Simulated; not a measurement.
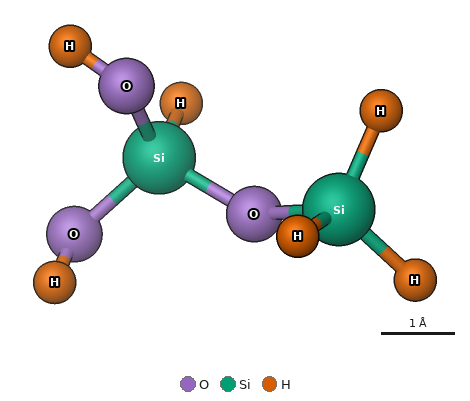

The input geometry (ball-and-stick view, seen at a tilt). Bond lengths as drawn: H–O 0.96 Å, H–Si 1.47 to 1.49 Å and O–Si 1.62 to 1.64 Å.

# Molecular dynamics of Si2H6O3 (part 1 of 2)

The run: molecular dynamics of Si2H6O3, SMILES O[SiH](O)O[SiH3]. Method and program: RKS r2SCAN/def2-SVP.

The geometry comes from this level: PBE0-D4/def2-TZVP.

### Input
```yaml
crystal:
  periodic: [false, false, false]
  atoms:
    - {symbol: O, position_ang: [-2.050090, 0.722466, 1.083641]}
    - {symbol: Si, position_ang: [-0.434525, 0.605765, 0.893286]}
    - {symbol: O, position_ang: [0.207122, -0.703976, 1.641543]}
    - {symbol: O, position_ang: [-0.039661, 0.422614, -0.668726]}
    - {symbol: Si, position_ang: [0.977397, -0.380036, -1.674254]}
    - {symbol: H, position_ang: [-2.605673, 0.045495, 0.693810]}
    - {symbol: H, position_ang: [0.098695, 1.867516, 1.435603]}
    - {symbol: H, position_ang: [0.074218, -0.792011, 2.586049]}
    - {symbol: H, position_ang: [2.373371, -0.310104, -1.171871]}
    - {symbol: H, position_ang: [0.897341, 0.267887, -3.006208]}
    - {symbol: H, position_ang: [0.567305, -1.802618, -1.792273]}
basis:
  gaussian: {orbitals: def2-SVP}
hamiltonian: {xc: {name: r2SCAN}}
md: {timestep: 1 fs, n_steps: 20, ensemble: nvt_nose_hoover, temperature: 300, initial_velocities: maxwell_boltzmann, seed: 143}
```

Launch command:
```bash
dft run in.yaml --threads 4 --pin off --events-out ev --progress --plain --max-ram 10444MiB
```

### What the program printed
```
Functional definition: r2SCAN
  name "r2SCAN"
  cite "Furness, Kaplan, Ning, Perdew & Sun, J. Phys. Chem. Lett. 11, 8208 (2020) doi:10.1021/acs.jpclett.0c02405"
  cite "Furness, Kaplan, Ning, Perdew & Sun, J. Phys. Chem. Lett. 11, 9248 (2020) doi:10.1021/acs.jpclett.0c03077"
  parent r2scan
  parameter k0 = 0.174
  parameter k1 = 0.065
  parameter a1 = 4.9479
  exchange = r2scan_x(k0 = k0, k1 = k1, a1 = a1)
  correlation = r2scan_c
1169 factors; their error is unknown
mean field evaluation 1: about -21973.3320 eV, gradient 8.1e1 eV
mean field evaluation 2: about -21951.1095 eV, gradient 1.3e2 eV
mean field evaluation 4: about -21984.3223 eV, gradient 8.0e0 eV
mean field evaluation 8: about -21984.4367 eV, gradient 2.4e-2 eV
mean field evaluation 16: about -21984.3614 eV, gradient 3.8e-5 eV
mean field -21984.36142089 eV, -807.9103806823 hartree, gradient 3.8e-5 eV, S^2 0.000000; 0 other end points of the search recorded, 0 dependent functions left out
the calculation of the forces begins
reference -21984.36143238 eV, -807.9103811045 hartree; 29, 29 occupied and 79, 79 virtual orbitals, 1169 factors
md step     0: t =     0.00 fs  T =   300.0 K  F+E_penalty+E_count = -21984.36142089 eV  E_kin = 0.349002 eV  conserved = -21984.01241889 eV  (27 SCF iters)
these checks for a lower state are left out or cut short: starts, cluster_reference, orbital_swaps, neighbouring_geometries, increment
1169 factors; their error is unknown
mean field -21984.35977962 eV, -807.9103203668 hartree, gradient 8.1e-6 eV, S^2 0.000000; 0 other end points of the search recorded, 0 dependent functions left out
[... from here on the field's lines of each further geometry are left out, up to the last ...]
md step     1: t =     1.00 fs  T =   299.5 K  F+E_penalty+E_count = -21984.35977962 eV  E_kin = 0.348429 eV  conserved = -21984.01135021 eV  (30 SCF iters)
md step     2: t =     2.00 fs  T =   279.4 K  F+E_penalty+E_count = -21984.33360411 eV  E_kin = 0.325052 eV  conserved = -21984.00855260 eV  (30 SCF iters)
md step     3: t =     3.00 fs  T =   271.1 K  F+E_penalty+E_count = -21984.32366269 eV  E_kin = 0.315353 eV  conserved = -21984.00831463 eV  (30 SCF iters)
md step     4: t =     4.00 fs  T =   277.2 K  F+E_penalty+E_count = -21984.33340164 eV  E_kin = 0.322474 eV  conserved = -21984.01094318 eV  (29 SCF iters)
md step     5: t =     5.00 fs  T =   268.5 K  F+E_penalty+E_count = -21984.32460262 eV  E_kin = 0.312326 eV  conserved = -21984.01230828 eV  (30 SCF iters)
md step     6: t =     6.00 fs  T =   233.6 K  F+E_penalty+E_count = -21984.28052402 eV  E_kin = 0.271767 eV  conserved = -21984.00880948 eV  (30 SCF iters)
md step     7: t =     7.00 fs  T =   208.1 K  F+E_penalty+E_count = -21984.24918729 eV  E_kin = 0.242096 eV  conserved = -21984.00717361 eV  (29 SCF iters)
md step     8: t =     8.00 fs  T =   207.2 K  F+E_penalty+E_count = -21984.25185911 eV  E_kin = 0.241075 eV  conserved = -21984.01090846 eV  (30 SCF iters)
md step     9: t =     9.00 fs  T =   196.5 K  F+E_penalty+E_count = -21984.23990807 eV  E_kin = 0.228587 eV  conserved = -21984.01150175 eV  (30 SCF iters)
md step    10: t =    10.00 fs  T =   166.9 K  F+E_penalty+E_count = -21984.20252182 eV  E_kin = 0.194192 eV  conserved = -21984.00857552 eV  (31 SCF iters)
md step    11: t =    11.00 fs  T =   149.1 K  F+E_penalty+E_count = -21984.18041176 eV  E_kin = 0.173506 eV  conserved = -21984.00722352 eV  (30 SCF iters)
md step    12: t =    12.00 fs  T =   158.7 K  F+E_penalty+E_count = -21984.19349147 eV  E_kin = 0.184617 eV  conserved = -21984.00928180 eV  (30 SCF iters)
md step    13: t =    13.00 fs  T =   172.2 K  F+E_penalty+E_count = -21984.21162868 eV  E_kin = 0.200312 eV  conserved = -21984.01183745 eV  (30 SCF iters)
md step    14: t =    14.00 fs  T =   164.5 K  F+E_penalty+E_count = -21984.20060811 eV  E_kin = 0.191334 eV  conserved = -21984.00992762 eV  (30 SCF iters)
md step    15: t =    15.00 fs  T =   157.0 K  F+E_penalty+E_count = -21984.18873274 eV  E_kin = 0.182662 eV  conserved = -21984.00686776 eV  (29 SCF iters)
md step    16: t =    16.00 fs  T =   177.4 K  F+E_penalty+E_count = -21984.21533717 eV  E_kin = 0.206400 eV  conserved = -21984.00990315 eV  (30 SCF iters)
md step    17: t =    17.00 fs  T =   197.6 K  F+E_penalty+E_count = -21984.24092190 eV  E_kin = 0.229825 eV  conserved = -21984.01226967 eV  (30 SCF iters)
md step    18: t =    18.00 fs  T =   191.0 K  F+E_penalty+E_count = -21984.23077190 eV  E_kin = 0.222184 eV  conserved = -21984.00999040 eV  (29 SCF iters)
md step    19: t =    19.00 fs  T =   179.5 K  F+E_penalty+E_count = -21984.21493973 eV  E_kin = 0.208822 eV  conserved = -21984.00775636 eV  (30 SCF iters)
the calculation of the forces begins
reference -21984.22622920 eV, -807.9054124794 hartree; 29, 29 occupied and 79, 79 virtual orbitals, 1169 factors
1169 factors; their error is unknown
mean field evaluation 192: about -21984.2262 eV, gradient 6.9e-4 eV
mean field -21984.22621751 eV, -807.9054120497 hartree, gradient 8.9e-6 eV, S^2 0.000000; 1 other end points of the search recorded, 0 dependent functions left out
the calculation of the forces begins
reference -21984.22622920 eV, -807.9054124794 hartree; 29, 29 occupied and 79, 79 virtual orbitals, 1169 factors
md step    20: t =    20.00 fs  T =   188.6 K  F+E_penalty+E_count = -21984.22621751 eV  E_kin = 0.219355 eV  conserved = -21984.00875290 eV  (28 SCF iters)
```

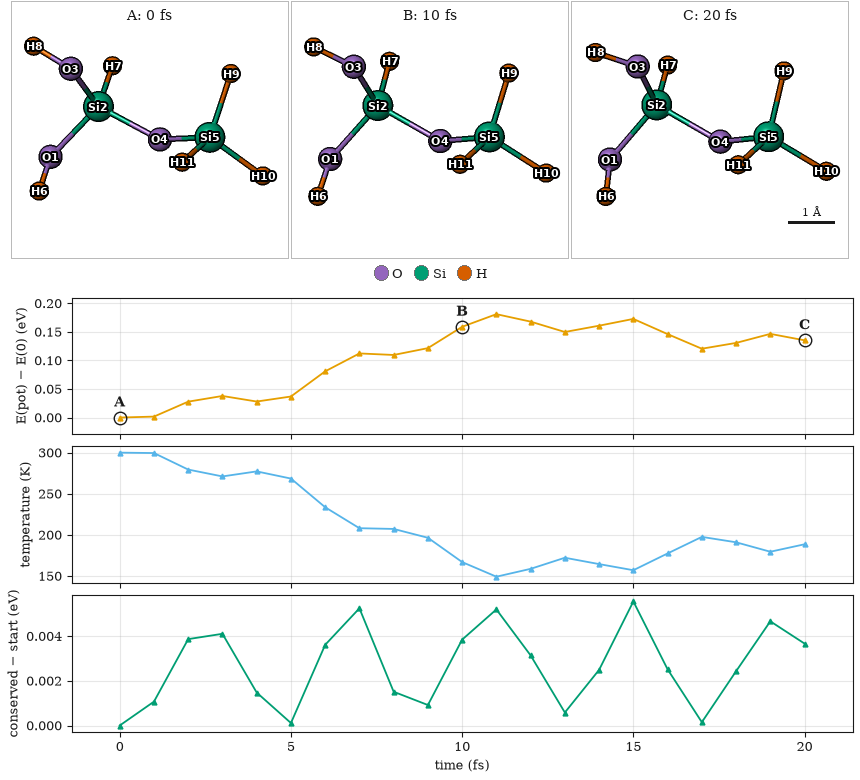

Frames of the molecular dynamics (ball-and-stick, seen at a tilt) above the curves, on which the letters mark them. The trajectory kept here has 21 frames over 20 fs. The temperature starts at 300 K, ranges from 149 to 300 K and averages 173 K over the second half. The potential energy ends 0.135 eV above its first value. The conserved quantity stays within 0.0056 eV. After an unweighted best fit of the last frame on the first, the root-mean-square displacement is 0.16 Å, and H8 has moved furthest (0.32 Å).

```
Total energy: -21984.22622920 eV, -807.9054124794 hartree
Atom 0 at    -2.113731     0.734880     1.048797 Å, force     0.198860    -0.715720    -0.025712 eV/Å
Atom 1 at    -0.447951     0.634292     0.950841 Å, force    -0.148247    -0.359793    -1.270002 eV/Å
Atom 2 at     0.337072    -0.722939     1.551773 Å, force    -0.810072    -0.255361     1.135053 eV/Å
Atom 3 at    -0.093286     0.496187    -0.690679 Å, force     0.742385    -0.315310     0.112246 eV/Å
Atom 4 at     0.985268    -0.428671    -1.645166 Å, force    -0.581205     0.768014     0.803726 eV/Å
Atom 5 at    -2.620734     0.099785     0.499536 Å, force     0.474637     0.488020     0.389473 eV/Å
Atom 6 at     0.018237     1.915349     1.541311 Å, force     0.026493    -0.257993    -0.008960 eV/Å
Atom 7 at     0.081969    -1.167894     2.402347 Å, force     0.310823     0.818618    -1.167259 eV/Å
Atom 8 at     2.355373    -0.453230    -1.023623 Å, force    -0.185015     0.008108    -0.136213 eV/Å
Atom 9 at     1.060226     0.196409    -3.010131 Å, force    -0.044028    -0.094133     0.244736 eV/Å
Atom 10 at     0.463646    -1.817802    -1.752082 Å, force     0.015369    -0.084450    -0.077087 eV/Å
Dipole moment:    -0.106799    -0.365233     0.217650 e Å
```

### Trajectory as extended XYZ (Å, eV, eV/Å), 21 frames, from step=0 to step=20
```
11
Properties=species:S:1:pos:R:3:forces:R:3 step=0 time_fs=0.0 energy=-21984.36142 temperature=300.0
O    -2.0501    0.7225    1.0836   -0.5317   0.2522   0.2073
Si   -0.4345    0.6058    0.8933    0.1509   0.5766   0.4830
O     0.2071   -0.7040    1.6415    0.2979  -0.5381  -0.0178
O    -0.0397    0.4226   -0.6687   -0.2414   0.2355  -0.3513
Si    0.9774   -0.3800   -1.6743    0.3380  -0.2564  -0.3756
H    -2.6057    0.0455    0.6938   -0.1704  -0.2024  -0.1306
H     0.0987    1.8675    1.4356    0.0246   0.1052   0.0295
H     0.0742   -0.7920    2.5860   -0.0200  -0.0403   0.2933
H     2.3734   -0.3101   -1.1719    0.1456  -0.0106   0.0264
H     0.8973    0.2679   -3.0062    0.0213   0.0201  -0.1280
H     0.5673   -1.8026   -1.7923   -0.0147  -0.1417  -0.0363
11
Properties=species:S:1:pos:R:3:forces:R:3 step=1 time_fs=1.0 energy=-21984.35978 temperature=299.5
O    -2.0535    0.7219    1.0802   -0.7943  -0.0683   0.0283
Si   -0.4355    0.6103    0.8958    0.1909   0.2998   0.5124
O     0.2151   -0.7066    1.6379    0.0781  -0.5887   1.0287
O    -0.0421    0.4239   -0.6713   -0.2519   0.3150  -0.2182
Si    0.9769   -0.3812   -1.6720    0.4445  -0.2313  -0.4337
H    -2.6310    0.0489    0.6896    0.2276   0.1776   0.0780
H     0.1092    1.8634    1.4522   -0.0342   0.0920  -0.0245
H     0.0815   -0.8340    2.6021    0.1080   0.1877  -0.9242
H     2.3776   -0.3223   -1.1695    0.0694   0.0037   0.0216
H     0.9138    0.2525   -3.0164    0.0002   0.0292  -0.0379
H     0.5613   -1.7978   -1.7914   -0.0384  -0.2168  -0.0305
11
Properties=species:S:1:pos:R:3:forces:R:3 step=2 time_fs=2.0 energy=-21984.33360 temperature=279.4
O    -2.0574    0.7213    1.0767   -0.9447  -0.2696  -0.0831
Si   -0.4364    0.6150    0.8984    0.2259   0.0269   0.5285
O     0.2231   -0.7095    1.6348   -0.0813  -0.6052   1.5507
O    -0.0447    0.4253   -0.6739   -0.2563   0.3881  -0.0860
Si    0.9766   -0.3824   -1.6698    0.5447  -0.2324  -0.4951
H    -2.6541    0.0540    0.6861    0.5302   0.4300   0.2170
H     0.1193    1.8602    1.4686   -0.0944   0.0673  -0.0798
H     0.0899   -0.8742    2.6093    0.1666   0.3973  -1.6060
H     2.3826   -0.3344   -1.1669   -0.0176   0.0180   0.0132
H     0.9302    0.2375   -3.0270   -0.0215   0.0336   0.0623
H     0.5550   -1.7951   -1.7909   -0.0517  -0.2541  -0.0216
11
Properties=species:S:1:pos:R:3:forces:R:3 step=3 time_fs=3.0 energy=-21984.32366 temperature=271.1
O    -2.0618    0.7205    1.0732   -0.8580  -0.2471  -0.0627
Si   -0.4373    0.6197    0.9012    0.2530  -0.2483   0.5264
O     0.2310   -0.7129    1.6327   -0.1708  -0.4891   1.4020
O    -0.0475    0.4270   -0.6766   -0.2540   0.4523   0.0430
Si    0.9764   -0.3837   -1.6679    0.6199  -0.2709  -0.5490
H    -2.6721    0.0632    0.6846    0.6154   0.4453   0.2204
H     0.1286    1.8576    1.4842   -0.1505   0.0384  -0.1310
H     0.0998   -0.9106    2.6011    0.1416   0.4942  -1.6027
H     2.3873   -0.3464   -1.1642   -0.1008   0.0323   0.0058
H     0.9464    0.2227   -3.0370   -0.0441   0.0390   0.1573
H     0.5482   -1.7949   -1.7906   -0.0518  -0.2462  -0.0094
11
Properties=species:S:1:pos:R:3:forces:R:3 step=4 time_fs=4.0 energy=-21984.33340 temperature=277.2
O    -2.0668    0.7196    1.0697   -0.5060   0.0053   0.0979
Si   -0.4380    0.6243    0.9042    0.2668  -0.5273   0.5025
O     0.2389   -0.7165    1.6314   -0.1897  -0.1794   0.5884
O    -0.0504    0.4290   -0.6793   -0.2435   0.5053   0.1650
Si    0.9765   -0.3851   -1.6661    0.6557  -0.3469  -0.5842
H    -2.6843    0.0767    0.6853    0.4526   0.2165   0.0800
H     0.1364    1.8554    1.4985   -0.1975   0.0138  -0.1731
H     0.1111   -0.9423    2.5776    0.0346   0.4121  -0.9192
H     2.3911   -0.3581   -1.1614   -0.1674   0.0462   0.0034
H     0.9622    0.2084   -3.0454   -0.0671   0.0498   0.2336
H     0.5409   -1.7970   -1.7903   -0.0385  -0.1955   0.0056
11
Properties=species:S:1:pos:R:3:forces:R:3 step=5 time_fs=5.0 energy=-21984.32460 temperature=268.5
O    -2.0720    0.7186    1.0662    0.0326   0.4046   0.3534
Si   -0.4387    0.6287    0.9074    0.2612  -0.8055   0.4545
O     0.2466   -0.7202    1.6304   -0.1438   0.3293  -0.7373
O    -0.0534    0.4313   -0.6819   -0.2221   0.5444   0.2750
Si    0.9768   -0.3866   -1.6645    0.6436  -0.4500  -0.5906
H    -2.6921    0.0922    0.6868    0.1107  -0.1692  -0.1570
H     0.1424    1.8534    1.5112   -0.2314   0.0015  -0.2020
H     0.1227   -0.9700    2.5452   -0.1386   0.1303   0.2926
H     2.3933   -0.3693   -1.1586   -0.2078   0.0591   0.0087
H     0.9773    0.1945   -3.0517   -0.0897   0.0689   0.2808
H     0.5332   -1.8009   -1.7900   -0.0146  -0.1133   0.0219
11
Properties=species:S:1:pos:R:3:forces:R:3 step=6 time_fs=6.0 energy=-21984.28052 temperature=233.6
O    -2.0773    0.7179    1.0629    0.5555   0.7696   0.5969
Si   -0.4392    0.6329    0.9108    0.2312  -1.0718   0.3811
O     0.2542   -0.7237    1.6291   -0.0856   0.8868  -2.0074
O    -0.0566    0.4339   -0.6844   -0.1868   0.5674   0.3665
Si    0.9773   -0.3882   -1.6631    0.5812  -0.5625  -0.5602
H    -2.6988    0.1061    0.6867   -0.2235  -0.5244  -0.3808
H     0.1461    1.8513    1.5220   -0.2498   0.0077  -0.2153
H     0.1330   -0.9965    2.5157   -0.3103  -0.2232   1.4665
H     2.3935   -0.3800   -1.1557   -0.2166   0.0703   0.0227
H     0.9916    0.1812   -3.0552   -0.1106   0.0969   0.2928
H     0.5254   -1.8060   -1.7895    0.0153  -0.0166   0.0372
```

Timing: the run behind this (11 atoms in its input) needed 49 s of wall time on 4 threads of Arm Neoverse V2. The host was shared, and the program was a development build.
